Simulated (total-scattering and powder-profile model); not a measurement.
# Peak widths in the powder pattern of SrFeO₂F: size and strain

SrFeO₂F (space group C2/m, No. 12); a = 8.059 Å, b = 7.863 Å, c = 5.700 Å and β = 134.6° (computed by DFT). The lines were simulated for Cu Kα₁ and Kα₂ radiation with everything equal but the crystallites: large ones, ones of 8 nm and 5 nm, and ones with a microstrain of 0.4 %. The left panel shows the shape that the simulation gives one line, without its neighbours; the right one shows the widths of all lines. All widths are those of the Kα₁ line alone; the Kα₂ line beside it widens the peak that is measured.

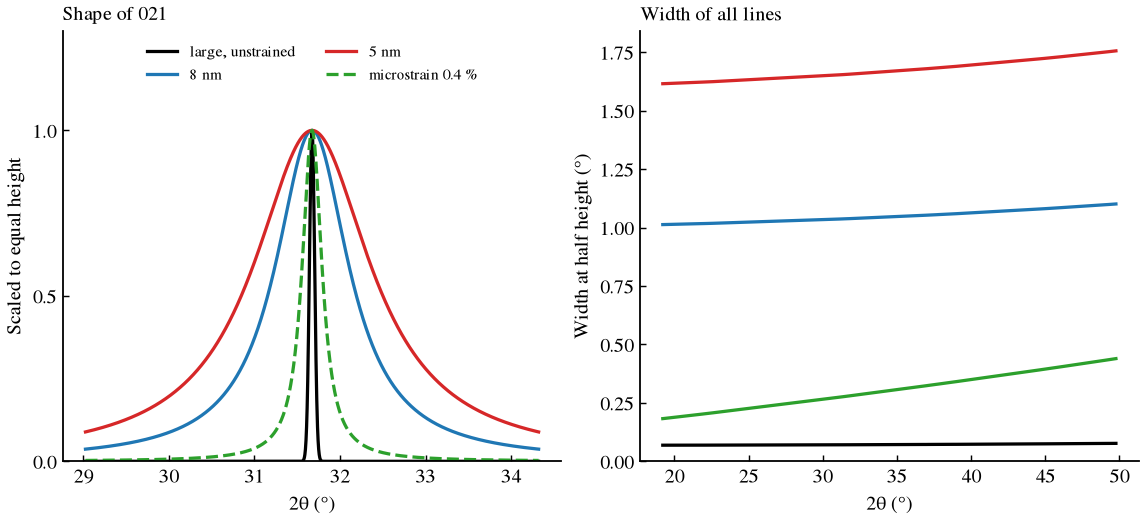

(021) at 31.7° is 0.071° wide for large, unstrained crystallites, which is the instrument's share, and 1.655° for crystallites of 5 nm. Scherrer's formula D = 0.9λ/(β cos θ), with the difference of 1.585° as β, gives 5.2 nm, close to the 5 nm put in. Microstrain, a spread of the lattice constants, broadens lines by 4ε tan θ and so acts most at high angles (0.183° to 0.439° wide over this range at 0.4 %), while the size broadens them by 1/cos θ, nearly evenly at low angles. That difference tells the two apart. The run says nothing on whether this crystal structure is the stable one.
